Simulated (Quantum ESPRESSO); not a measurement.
# PbTe: infrared lines

PbTe in the cubic space group Fm3̄m, with a = 6.461 Å. The modes were computed with PBE+D3(BJ) in Quantum ESPRESSO (a plane-wave cutoff of 544 eV and 8 × 8 × 8 k-points), at the computed lattice constants. Each line is drawn with a width of 4 cm⁻¹, chosen for the plot; the lines are those of transverse modes, and the longitudinal ones of polar modes lie higher.

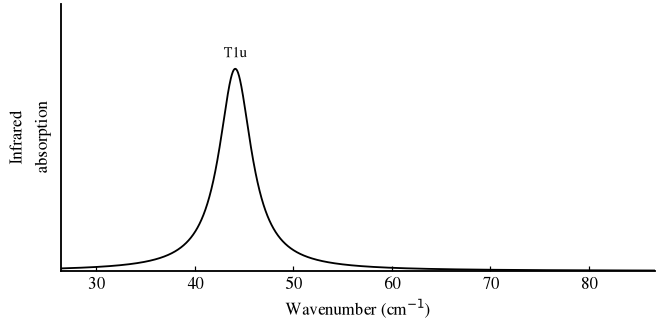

With two atoms in the primitive cell there are 3 optical modes. The two transverse ones lie at 44.1 cm⁻¹; the longitudinal one is lifted by its electric field.

The lowest polar modes of PbTe at the zone centre depend strongly on volume, functional and k-points, so their values here are no measure of the real ones.

Measured cost of this study's runs, whether or not they are used above (PBE+D3(BJ), TePb, 2 atoms, k-mesh 8×8×8, cutoff 40 Ry), on shared hosts:

| program | run | hardware | wall time |
| --- | --- | --- | --- |
| Quantum ESPRESSO's pw.x | SCF | 4 MPI ranks of Intel Xeon Platinum 8488C (Sapphire Rapids) | 6.3 s |
| Quantum ESPRESSO's ph.x | phonons by linear response | 4 MPI ranks of Intel Xeon Platinum 8488C (Sapphire Rapids) | 84 s |
| Quantum ESPRESSO's dynmat.x | zone-centre modes, IR and Raman | 1 thread of Intel Xeon Platinum 8488C (Sapphire Rapids) | 0.63 s |

Each time is that of one step. Some steps read the files of earlier runs, which need not all be listed here.

[This study's Quantum ESPRESSO runs used version 7.5.]
